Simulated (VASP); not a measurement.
# Structure of CeNiC₂

CeNiC₂ (space group Amm2, No. 38), a = 3.854 Å, b = 4.513 Å and c = 6.070 Å. Cell and atoms were relaxed with r²SCAN in VASP.

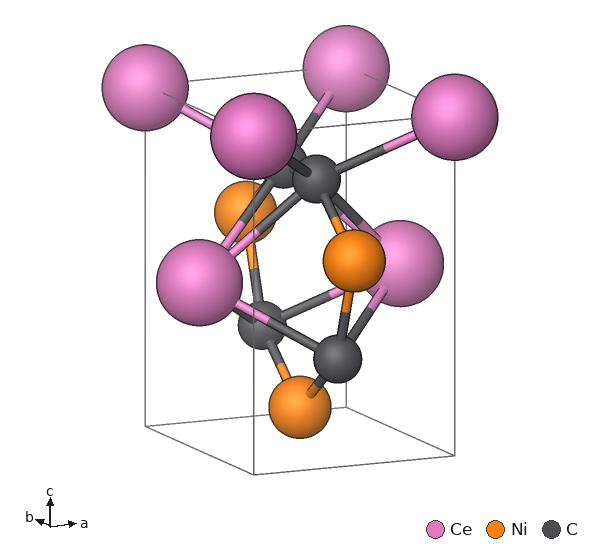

An atom on a face belongs half to this cell, one on an edge a quarter and one at a corner an eighth, since the neighbouring cells share it. That gives:

| element | place | drawn | share of each | atoms |
| --- | --- | --- | --- | --- |
| Ce | on an edge | 4 | 1/4 | 1 |
| Ce | on a face | 2 | 1/2 | 1 |
| Ni | on a face | 2 | 1/2 | 1 |
| Ni | inside | 1 | 1 | 1 |
| C | inside | 4 | 1 | 4 |

So the cell holds 2 Ce, 2 Ni and 4 C, which is two formula units of CeNiC₂.

Its volume is 105.57 Å³ and the atoms in it weigh 445.66 u, so the density is 445.66 × 1.6605 / 105.57 = 7.01 g/cm³.

Run time: 21 min on 8 MPI ranks of Intel Xeon 6975P-C (Granite Rapids), shared host (VASP, cell relaxation, r2SCAN, spin-polarised, CeNiC2, 4 atoms, k-mesh 10×10×10, cutoff 520 eV).
